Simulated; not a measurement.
# S_F (0) in a 54-atom cell of LiF (Fm-3m), part 2 of 2

Aim: the structure, spin and electronic states of S_F in LiF (Fm-3m) with charge 0. The model is a cell of 54 host atoms with 1 F taken out and 1 S put in.

Plane-wave PAW DFT, PBEsol; relaxation and single points of a defect supercell.

So far: Starting point; Relaxing the atoms, PBEsol.

## 2. Relaxing the atoms, PBEsol (continued)

Level of this step: plane-wave PAW DFT, PBEsol; relaxation of all atoms of a defect supercell; PAW set soft_1.

The steps of the relaxation:

| step | energy less that of the first step (eV) | largest force component (eV/Å) |
| --- | --- | --- |
| 1 | 0.0000 | 2.6304 |
| 2 | -1.0305 | 1.5622 |
| 3 | -1.7108 | 0.1794 |
| 4 | -1.6960 | 0.2208 |
| 5 | -1.7600 | 0.0279 |
| 6 | -1.7610 | 0.0183 |
| 7 | -1.7616 | 0.0164 |
| 8 | -1.7629 | 0.0242 |
| 9 | -1.7635 | 0.0230 |
| 10 | -1.7637 | 0.0241 |
| 11 | -1.7644 | 0.0113 |
| 12 | -1.7644 | 0.0113 |

Relaxation step 4 was tried and not accepted.

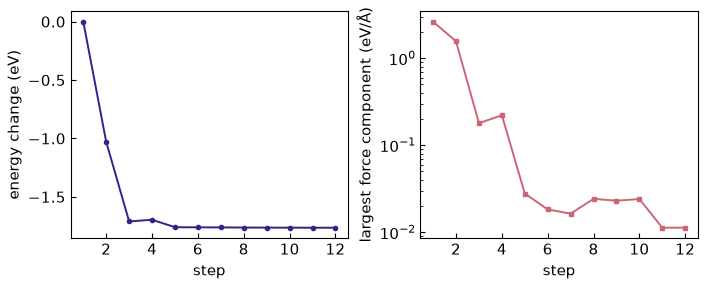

Energy and largest force along the relaxation.

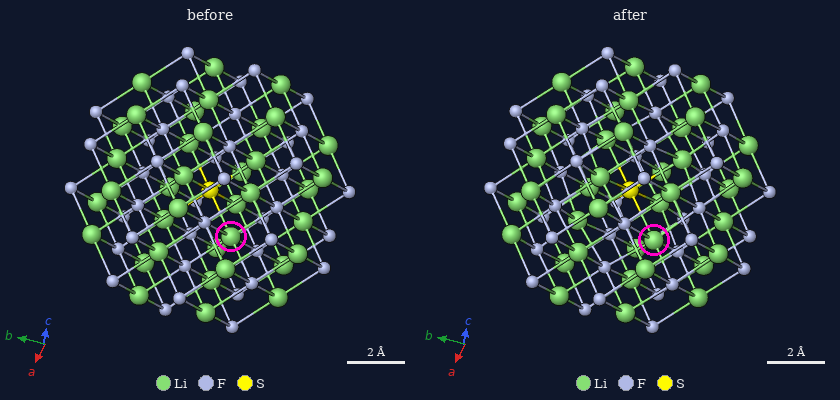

Before and after: the atoms that start within 5 Å of the centre. Li45, which moves most, is ringed if it is among them.

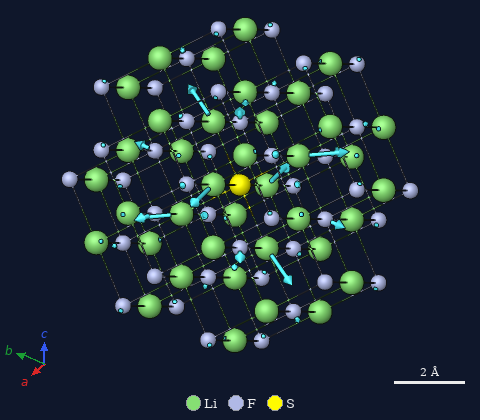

Displacements in the relaxation from the typed sites near the centre, exaggerated, the mean shift taken out; the longest in the cell stands for 0.25 Å.

The atoms that moved most (Å, from the sites as typed, ahead of the random displacement, the mean shift of all atoms taken out):

```
atom      dx      dy      dz  length
Li45  -0.222  -0.082  -0.075   0.248
Li35   0.222   0.081   0.073   0.247
Li33  -0.082  -0.213   0.062   0.236
Li47   0.081   0.213  -0.059   0.235
Li29  -0.075   0.061  -0.209   0.230
Li51   0.072  -0.062   0.208   0.229
 F30   0.072   0.070   0.001   0.101
 F26  -0.072  -0.070  -0.001   0.100
```

The largest force component ends at 0.0113 eV/Å, within the tolerance of 0.02 eV/Å. The energy fell by 1.76 eV, counted from the randomly displaced start.

Neighbours of S28 at the end:

```
atom  distance (Å)
Li29         2.213
Li51         2.214
Li47         2.218
Li33         2.219
Li35         2.228
Li45         2.228
 F16         2.859
 F40         2.859
 F12         2.868
 F44         2.869
 F10         2.882
 F46         2.882
```

## 3. Single point on the relaxed structure

The relaxed structure is kept and the sampling changed to a 2×2×2 shifted mesh. This run also reports how far each state near the gap is spread, and the spin density at the nuclei.

The sampling is now a 2×2×2 shifted mesh.

The input, q0_M1.point/input.yaml:

```yaml
crystal:
  checkpoint: "../q0_M1.relax.run"
  host: checkpoint
basis:
  ecutwfc: 420
  xc_grid: 2
hamiltonian:
  xc: pbesol
  pseudopotentials: { kind: paw, paw: { folder: soft_1 }, xc_functional: pbe }
kpoints:
  mp_grid: { grid: [2, 2, 2], shift: [0.5, 0.5, 0.5] }
magnetization:
  spin_polarized: true
  initial_magnetization: 1
  spin_locking: { lock_magnetization: hard }
scf:
  occupations: { method: fermi_dirac, width: 0.01 }
  max_iter: 80
output:
  forces: true
  eigenvalues: true
  charged_corrections:
    epsilon: 2.09
    static_epsilon: 9.46
    defect_position: [0.5, 0.5, 0.5]
  eigenstates: { localisation: true }
  populations: true
  efg: {}
checkpoint:
  read: "../q0_M1.relax.run"
  write: "../q0_M1.point.run"
  compress: false
  write_wavefunctions: false
  write_every: 100000
```

Launch:

```bash
> dft run input.yaml --threads 4 --pin off --max-ram 7536MiB --backend cpu --events-out ev --progress --plain --runs-dir out
```

Numbers of over 12 decimals in the logs are rounded to 6 here.

Log:

```text
[...]
crystal.checkpoint: the structure is that of <dir>, a `relax` run, at its step 12: its result, under pbesol at a charge of 0 e; 54 atoms read, 0 with a starting moment; crystal.structure_sha256 for this input is
[...]
Crystal: 54 atoms, lattice volume = 434.138 Å³
Basis set: ecut = 420 eV, 8441 PW (Γ), exchange–correlation on 120×120×120 points (8 copies of the dense FFT grid, shifted against one another)
Bands: 189, of which v1, the nominal top of the filled ones, is band 135 counted from 1 (134 counted from 0)
Symmetry: 1 space group operations
[...]
k-points: 4 of 8 (time reversal used)
[...]
Starting moments: Σ|m| = 1 μB on 54 of 54 sites; this step starts from the density that it was given
[...]
SCF iter   8: F=-27256.662201 eV  HF=-27256.662201 eV  |F-HF|=1.33e-8  |Δ(HF+E_count)|=   1.72e-9  Δρ=1.43e-6 (↑1.33e-6 ↓1.43e-6)  dr2=1.74e-8  dr2_m=5.07e-10  M=1.000 μB ∫|m|=1.075 μB  ethr=2.75e-11  ⟨swp⟩=3.5  Hψ=3282  notcnv=0
SCF 1 converged in 8 iterations: F = -27256.662201 eV  dr2 = 1.74e-8
[...]
SCF converged after 8 iterations
Stability checked in part: among states of this total moment the steps that led to this state did not find it unstable. No probe was made; neither looks for a lower state of another moment (fixed_total_moment; see scf.lower_state_search)
Magnetization: 1.0000 μB (135.0000 up, 134.0000 down)
Absolute magnetization: 1.0722 μB (∫|ρ↑−ρ↓|, with the PAW one-centre terms)
[...]
Per-site moments (μB) at R_I (Å): [(1.4584833887085166e-5, 0.809949), (0.000372547, 0.820606), (0.000340909, 0.814833), [... 51 left out ...]
Free energy (F): -27256.662201 eV
[...]
Internal energy: -27256.662201 eV  (E = F + TS)
E sigma→0 (E₀):  -27256.662201 eV
Entropy (-TS):   -0.000000 eV (-0.000 meV/atom)
Fermi energy:    4.234540 (↑ 7.272110, ↓ 4.234540) eV
[...]
--- Forces (eV/Å), atoms counted from 1 ---
  atom   1  Li     0.00025644     0.00041030    -0.00025324
  atom   2  F     -0.00351825    -0.00063345     0.00465265
  [... 13 atoms left out ...]
  atom  16  F     -0.00878303    -0.00643684     0.00861843
  [... 11 atoms left out ...]
  atom  28  S     -0.00190714    -0.00173885     0.00415411
  atom  29  Li     0.00941190     0.00416164    -0.02372344
  [... 3 atoms left out ...]
  atom  33  Li     0.01782537    -0.01719546     0.00355027
  [... 1 atom left out ...]
  atom  35  Li    -0.01706531    -0.01904506    -0.00998459
  [... 4 atoms left out ...]
  atom  40  F      0.00847288     0.00651032    -0.00922659
  [... 3 atoms left out ...]
  atom  44  F      0.01675069    -0.01138635    -0.00017858
  atom  45  Li     0.01714859     0.02022596     0.01323352
  [... 1 atom left out ...]
  atom  47  Li    -0.01662587     0.01844524    -0.00656682
  [... 3 atoms left out ...]
  atom  51  Li    -0.00680397    -0.00338098     0.02177101
  [... 3 atoms left out ...]
  max |Σ_I F_I| component: 1.49e-7 eV/Å
--- PAW observables at the nuclei: V_zz in 10²¹ V/m², potentials from the cell's mean, atoms counted from 1 ---
  [... 30 lines on atoms farther from the defect left out ...]
  atom  16  F  V_zz =    -0.530959   η = 0.3280   by run symmetry: allowed
            electrostatic potential = -735.034908 V   contact ρ = 3115.328097 e/Å³   contact ρ_s (e/Å³): all electrons +0.157444, valence +0.220730
  [... 22 lines on atoms farther from the defect left out ...]
  atom  28  S  V_zz =   +32.537403   η = 0.0057   by run symmetry: allowed
[...]
atom  29  Li V_zz =    -0.116290   η = 0.3315   by run symmetry: allowed
[...]
atom  33  Li V_zz =    -0.108625   η = 0.3746   by run symmetry: allowed
[...]
atom  35  Li V_zz =    -0.098530   η = 0.4426   by run symmetry: allowed
[...]
atom  40  F  V_zz =    -0.531453   η = 0.3202   by run symmetry: allowed
[...]
atom  44  F  V_zz =    -0.457607   η = 0.9953   by run symmetry: allowed
[...]
atom  45  Li V_zz =    -0.098631   η = 0.4472   by run symmetry: allowed
[...]
atom  47  Li V_zz =    -0.108050   η = 0.3708   by run symmetry: allowed
[...]
atom  51  Li V_zz =    -0.115863   η = 0.3316   by run symmetry: allowed
[...]
--- Band table (eV; the first three rows and the last of 8) ---
[...]
[... further k-points left out ...]
--- Löwdin populations: 54 sites ---
  site symbol       q [e]    m [muB]
     0     Li      2.2193     0.0001
     1      F      7.7190     0.0005
  [... 13 atoms left out ...]
    15      F      7.7035     0.0275
  [... 11 atoms left out ...]
    27      S      6.6123     0.8361
    28     Li      2.2490     0.0009
  [... 3 atoms left out ...]
    32     Li      2.2482     0.0017
  [... 1 atom left out ...]
    34     Li      2.2471     0.0026
  [... 4 atoms left out ...]
    39      F      7.7035     0.0275
  [... 3 atoms left out ...]
    43      F      7.7055     0.0245
    44     Li      2.2471     0.0026
  [... 1 atom left out ...]
    46     Li      2.2482     0.0017
  [... 3 atoms left out ...]
    50     Li      2.2490     0.0010
  [... 3 atoms left out ...]
  spilling = 0.006033 (of n_electrons = 269.000000)
```

Elapsed: 66 s, on 4 threads of Arm Neoverse V1, shared host; peak memory 1.9 GiB.

Under PBEsol at a 2×2×2 shifted mesh the largest force component on this structure is 0.03 eV/Å.

States next to the filling edge at the first k-point, on the run's own zero (eigenstates.tsv). The participation number counts the atoms that a state is spread over, of 54; bands count from 0.

| spin | band | energy (eV) | occupation | participation | largest share on | share |
| --- | --- | --- | --- | --- | --- | --- |
| down | 128 | 1.138 | 1.00 | 16.0 | F10 | 0.10 |
| down | 129 | 1.147 | 1.00 | 16.0 | F54 | 0.10 |
| down | 130 | 1.160 | 1.00 | 25.5 | F4 | 0.06 |
| down | 131 | 1.182 | 1.00 | 25.5 | F52 | 0.05 |
| down | 132 | 4.003 | 1.00 | 2.6 | S28 | 0.61 |
| down | 133 | 4.110 | 1.00 | 2.7 | S28 | 0.60 |
| down | 134 | 4.510 | 0.00 | 2.6 | S28 | 0.62 |
| down | 135 | 10.721 | 0.00 | 51.7 | F6 | 0.02 |
| down | 136 | 11.629 | 0.00 | 44.6 | S28 | 0.04 |
| down | 137 | 11.768 | 0.00 | 45.9 | Li27 | 0.03 |
| down | 138 | 11.882 | 0.00 | 37.3 | S28 | 0.06 |
| up | 129 | 1.136 | 1.00 | 15.2 | F54 | 0.11 |
| up | 130 | 1.146 | 1.00 | 24.7 | F4 | 0.06 |
| up | 131 | 1.175 | 1.00 | 21.8 | F36 | 0.07 |
| up | 132 | 3.225 | 1.00 | 2.9 | S28 | 0.57 |
| up | 133 | 3.721 | 1.00 | 2.7 | S28 | 0.60 |
| up | 134 | 3.831 | 1.00 | 2.7 | S28 | 0.59 |
| up | 135 | 10.713 | 0.00 | 51.8 | F6 | 0.02 |
| up | 136 | 11.589 | 0.00 | 42.3 | S28 | 0.06 |
| up | 137 | 11.758 | 0.00 | 45.8 | Li15 | 0.03 |
| up | 138 | 11.798 | 0.00 | 34.5 | S28 | 0.08 |
| up | 139 | 11.826 | 0.00 | 35.3 | S28 | 0.07 |

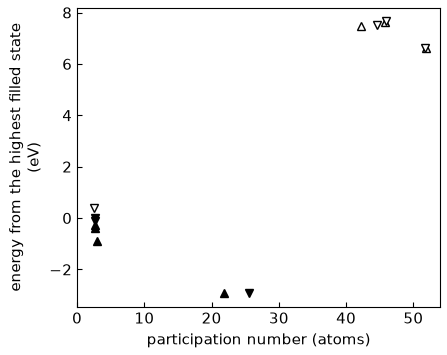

States next to the filling edge at the first k-point: energy against spread. Filled marks are occupied, open marks empty; triangles up and down are the spins.

Under PBEsol at the first k-point of a 2×2×2 shifted mesh, the highest filled state is spin down, spread over 3 of 54 atoms, and the lowest empty one, 0.40 eV above it, is spin down, spread over 3 of 54 atoms.

Valence electrons by atom (Löwdin), nearest atoms first, with the excess over far atoms of the same element, which can also hold differences between inequivalent host sites (the log counts sites from 0):

| atom | distance from the centre (Å) | electrons | excess |
| --- | --- | --- | --- |
| S28 | 0.01 | 6.612 | - |
| Li51 | 2.21 | 2.249 | 0.029 |
| Li47 | 2.21 | 2.248 | 0.028 |
| Li29 | 2.22 | 2.249 | 0.029 |
| Li33 | 2.22 | 2.248 | 0.028 |
| Li35 | 2.23 | 2.247 | 0.027 |
| Li45 | 2.23 | 2.247 | 0.027 |
| F40 | 2.86 | 7.703 | -0.016 |

The largest moments in the atoms' spheres: S28 0.45, F16 0.03, F40 0.03, F12 0.03, F44 0.03, F10 0.02 μB.

Contact couplings A = (2/3) μ0 ge μB gN μN ρs / (2S h), for each element's most abundant magnetic isotope:

```csv
atom,isotope,distance from the centre (Å),contact spin density (e/Å³),A (MHz)
F16,19F,2.86,0.157,98.2
F40,19F,2.86,0.157,98.1
F12,19F,2.87,0.137,85.2
F44,19F,2.87,0.136,84.8
F10,19F,2.89,0.115,72.0
F46,19F,2.88,0.115,71.8
F30,19F,2.93,-0.0173,-10.8
F26,19F,2.94,-0.0173,-10.8
F24,19F,2.93,-0.0168,-10.5
F32,19F,2.93,-0.0167,-10.4
```

From the caveats of place-levels on the PBEsol run of this state at a 2×2×2 shifted mesh, each cut to its opening words:

- charge 0 (1 μB): its alignment with the host at atomic sites is doubtful: the cell is too small to show whether the defect's potential has decayed: take a larger one

## 4. Outcome

```
charge                                                                 : 0
total moment                                                           : 1.00 μB, locked in the input
energy gained in the first finished relaxation of this state as set up : 1.76 eV, from the randomly displaced start
largest displacement from the ideal sites                              : 0.25 Å
neighbours of S28                                                      : Li 2.21, Li 2.21, Li 2.22, Li 2.22, Li 2.23, Li 2.23 Å
move of S28 off its site                                               : 0.00 Å
highest filled state at the first k-point                              : spin down, spread over 3 of 54 atoms
lowest empty state at the first k-point                                : 0.40 eV above it, spin down, spread over 3 of 54 atoms
largest moment in an atom's sphere                                     : 0.45 μB on S28
largest contact hyperfine coupling                                     : 98 MHz (19F, F16)
```

At charge 0 the cell relaxes by 1.76 eV from its start (a figure that depends in part on that start) in its first finished relaxation; after the last one (PBEsol) atoms stand up to 0.25 Å from the ideal sites; at the first k-point the highest filled state is spread over 3 of 54 atoms and the lowest empty one lies 0.40 eV above it. place-levels (PBEsol) holds charge 0 at 1 μB, and puts (+1/0) at 2.18 eV and (0/−1) at 3.74 eV above the valence top, with a gap of 9.06 eV. The energy fell by 1.764 eV from the randomly displaced start; against the sites as typed, Li45 ends farthest off, by 0.25 Å, once the mean shift is taken out. Keep in mind: the images are only 8.5 Å apart; PBEsol makes the gap too small and tends to spread out bound carriers.

[Logs are printed without paths, hosts, clocks, repeated set-up lines and the standing remarks that a program may print on its own settings, such as how far it seeks lower states.]

[Hosts, paths, dates, database ids (printed as entryN), source tags and the programs' standing remarks are cut or masked in the printed files.]

[A defect's name tells the site on which it was built; relaxed atoms can leave that site.]

[For some hosts the program warned that the k-mesh of the response run may be too coarse for force constants and the static dielectric constant; such warnings are not shown here.]
